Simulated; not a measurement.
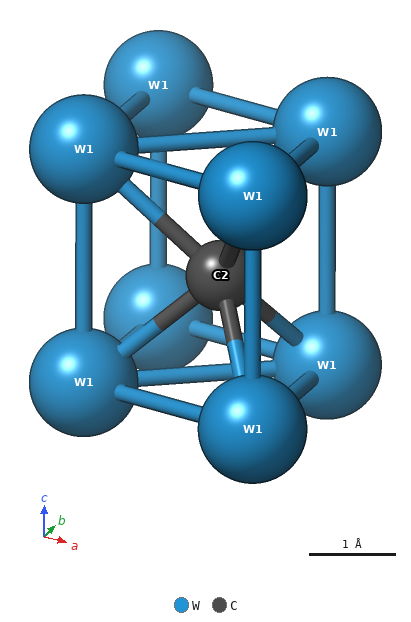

The input geometry (ball-and-stick view of the cell of the calculation, seen slightly off an axis; atoms are numbered from 1 in the order of the input). Near neighbours in the crystal (not all of them lie inside the picture): W has 6 C at 2.18 to 2.21 Å and 8 W at 2.83 to 2.91 Å; C has 6 W at 2.18 to 2.21 Å.

Field-gradient calculation, with input and output: WC

- system: WC (P1, 2 atoms in the cell)
- method: DFT, PBEsol, PAW with the program's default frozen-core files, scalar-relativistic, no spin polarisation

The structure derives from an entry of the Crystallography Open Database. It belongs to a series of runs on one base structure; here: equal xy, yz and zx shear strains of +1 %, PAW files. Figures and captions count atoms from 1; the log counts them from 0 in places.

## The input
```yaml
crystal:
  lattice:
    - [2.900501436, 0.0145025072, 0.0145025072]
    - [-1.4376911784, 2.5046566737, 0.0053082861]
    - [0.014145, 0.014145, 2.829]
  atoms:
    - { symbol: W, position: [0.0, 0.0, 0.0] }
    - { symbol: C, position: [0.6666666667, 0.3333333333, 0.5] }
kpoints:
  mp_grid: { grid: [13, 13, 12] }
scf:
  occupations: { method: fermi_dirac, width: 0.05 }
hamiltonian:
  xc: pbesol
  pseudopotentials: { kind: paw }
output:
  forces: true
  stress: true
  eigenvalues: true
  efg: { contact_densities: true }
```

Command:
```bash
dft run input.yaml --threads 1 --pin off --max-ram 3072MiB --backend cpu --events-out ev --progress --plain --runs-dir out
```

## What the program printed
```
W: output.efg is read without spin–orbit coupling, which moves field gradients at and beside such atoms by some per cent and up to a factor of two; PAW files take it under magnetization.noncollinear and magnetization.spin_orbit
Engine: dft, x86_64-unknown-linux-gnu
Pseudopotentials: kind: paw
Pseudopotential: W, paw, valence charge 14, recommended cutoff 420 eV (normal), W.paw
Pseudopotential: C, paw, valence charge 4, recommended cutoff 420 eV (normal), C.paw
Functional definition: PBEsol
  exchange = pbesol_x
  correlation = pbesol_c
Crystal: 2 atoms, lattice volume = 20.610 Å³
Basis set: ecut = 420 eV, 405 PW (Γ), exchange–correlation on 40×40×40 points (8 copies of the dense FFT grid, shifted against one another)
Bands: 13, of which v1, the nominal top of the filled ones, is band 9 counted from 1 (8 counted from 0)
Symmetry: 1 space group operations
Space group: P1 (ITA 1), of the structure as read, at distance tolerance 2.7e-5 Å
k-points: 1015 of 2028 (time reversal used)
Non-local potential: W, projectors of the file, l = 0: 3, l = 1: 2, l = 2: 2, l = 3: 1
Non-local potential: C, projectors of the file, l = 0: 2, l = 1: 2, l = 2: 1
PAW form: soft (Blöchl's): semilocal exchange-correlation on the pseudo side does not see the compensation charge
PAW frozen core: W, regenerated for the run's functional, and the local potential with it (the file was generated under x = pbe(κ = 0.804, μ = 0.2195149727645171), c = pbe(β = 0.06672455060314922))
PAW frozen core: C, regenerated for the run's functional, and the local potential with it (the file was generated under x = pbe(κ = 0.804, μ = 0.2195149727645171), c = pbe(β = 0.06672455060314922))
PAW one-centre angular grid: W, 590 points (default); XC on 64 Gauss nodes
PAW one-centre angular grid: C, 110 points (default); XC on 64 Gauss nodes
Initial density: superposition of atomic densities (neutral atoms: chi_scale 0, normalization atom), corrected by the library's trained network
Initial wavefunctions: pseudopotential atomic-orbital guess
Functional: x = pbesol(κ = 0.804, μ = 0.12345679012345678), c = pbesol(β = 0.046)
SCF iter   1: F=—  HF=-10503.729749 eV  |F-HF|=—  |Δ(HF+E_count)|=         —  Δρ=1.22e-2  dr2=2.61e-2  ethr=1.77e-3  ⟨swp⟩=5.8  Hψ=65762  notcnv=0
preconditioner: auto → none  [metal: Δε(μ)=0.008 eV  Ē_g=10.141 eV  σ=0.050 eV  W_gap=0.04  n_scr=8 (ndim 8)  ℏωp=25.9 eV  f_vac=0.000  D(μ)=0.34/eV (n_scr^D=0)  sad-step TF]
SCF iter   2: F=—  HF=-10503.728091 eV  |F-HF|=—  |Δ(HF+E_count)|=   1.66e-3  Δρ=7.78e-3  dr2=1.22e-2  ethr=1.45e-4  ⟨swp⟩=1.0  Hψ=21316  notcnv=0
SCF iter   3: F=—  HF=-10503.725917 eV  |F-HF|=—  |Δ(HF+E_count)|=   2.17e-3  Δρ=8.66e-4  dr2=9.12e-5  ethr=6.80e-5  ⟨swp⟩=2.1  Hψ=21713  notcnv=0
SCF iter   4: F=—  HF=-10503.725874 eV  |F-HF|=—  |Δ(HF+E_count)|=   4.31e-5  Δρ=2.40e-4  dr2=4.59e-6  ethr=5.07e-7  ⟨swp⟩=2.1  Hψ=20925  notcnv=0
SCF iter   5: F=—  HF=-10503.725875 eV  |F-HF|=—  |Δ(HF+E_count)|=   9.40e-7  Δρ=4.36e-5  dr2=2.03e-7  ethr=2.55e-8  ⟨swp⟩=1.5  Hψ=16135  notcnv=0
SCF iter   6: F=-10503.725875 eV  HF=-10503.725875 eV  |F-HF|=6.70e-9  |Δ(HF+E_count)|=   1.86e-9  Δρ=7.70e-6  dr2=1.03e-8  ethr=5.56e-10  ⟨swp⟩=5.1  Hψ=46522  notcnv=0
SCF 1 converged in 6 iterations: F = -10503.725875 eV  dr2 = 1.03e-8
  greatest PAW one-centre occupation: 1.000 electrons in one spin orbital (limit 2), on the W atom at site 0 (counted from 0), in its partial waves of l = 0
SCF converged after 6 iterations
Free energy (F): -10503.725875 eV
Harris-Foulkes:  -10503.725875 eV  (|F-HF|=6.70e-9)
Internal energy: -10503.723255 eV  (E = F + TS)
E sigma→0 (E₀):  -10503.724565 eV
Entropy (-TS):   -0.002620 eV (-1.310 meV/atom)
Fermi energy:    20.610935 eV
--- Per-component energies (eV) ---
  E_band       = -57.854620
  E_kinetic    = 542.145633
  E_local      = -662.225770  (includes V_loc(G=0)·N_el)
  E_nonlocal   = 28.153245
  E_hartree    = 233.802686
  E_xc         = -314.621428
  E_vxc        = -300.166243  (∫ρ·V_xc dr)
  E_paw        = -8530.875745  (= ΣΔE_a)
  E_vpaw       = -133.364133  (= ΣTr[D̂ρ^β])
  E_aug_tail   = -0.000058  (compensation charges beyond the density's cutoff)
  E_ewald      = -1800.344711
  E_core_change = 0.242893  (= ΣΔE_core)
  E_smearing   = -0.002620  (= −TS)
  E_closure    = 0.000000  (closes the sum)
  Σ components = -10503.725875   (vs F -10503.725875, Δ=0.00e0)
--- Forces (eV/Å), atoms counted from 1 ---
  atom   1  W      0.05064190     0.00068488    -0.00631810
  atom   2  C     -0.05062071    -0.00068393     0.00630576
  max |Σ_I F_I| component: 2.12e-5 eV/Å
--- Stress (GPa, compression-positive) ---
       -0.554467      -2.410754      -3.161770
       -2.410754      -0.544715      -3.161005
       -3.161771      -3.161005      -0.994508
  P = ⅓ Tr σ = -0.6979 GPa (-6.979 kbar)
--- PAW observables at the nuclei: V_zz in 10²¹ V/m², potentials from the cell's mean, atoms counted from 1 ---
  atom   1  W  V_zz =   -14.814735   η = 0.1882   by run symmetry: allowed
            electrostatic potential = -14818.541419 V   contact ρ = 8810900.722188 e/Å³
  atom   2  C  V_zz =    +0.173459   η = 0.0704   by run symmetry: allowed
            electrostatic potential = -431.787138 V   contact ρ = 861.028034 e/Å³
--- Band table (eV; the first three rows and the last of 1015) ---
  k-point 0: bands = ["-53.2630", "-17.2790", "-17.1843", "-17.1635", "6.1250", "16.2319", "17.1464", "17.3117", "20.7188", "23.8203", "23.8710", "26.2405", "26.3363"]
  k-point 1: bands = ["-53.2601", "-17.3334", "-17.1796", "-17.1589", "6.2974", "16.1511", "17.2253", "17.3888", "20.6941", "23.2390", "23.2979", "26.5726", "26.6687"]
  k-point 2: bands = ["-53.2523", "-17.4798", "-17.1668", "-17.1461", "6.7935", "15.7734", "17.4518", "17.6090", "20.8670", "22.1777", "22.2490", "26.8345", "26.9362"]
  k-point 1014: bands = ["-53.2032", "-17.9474", "-17.3694", "-17.2207", "9.3817", "13.7246", "16.5501", "17.7352", "19.5638", "23.0349", "24.7068", "25.5989", "27.5285"]
```

## Summary

- outcome: converged
- space group (tolerance 0.01 Å): P1 (1)
- electrons treated: 18
- free energy: −10503.7259 eV
- Fermi energy: 20.611 eV
- pressure: −0.70 GPa
- field gradient V_zz (10²¹ V/m²): W −14.81, C 0.17
- largest force (length of the vector): 0.051 eV/Å
- hardware: 1 thread of Intel Xeon (Granite Rapids), 32 GiB of memory available, shared host
- wall time: 12 s
- peak memory: 0.7 GiB

## Notes

The program warns: the field gradients leave out spin–orbit coupling. Spin–orbit coupling is left out, which matters for W.
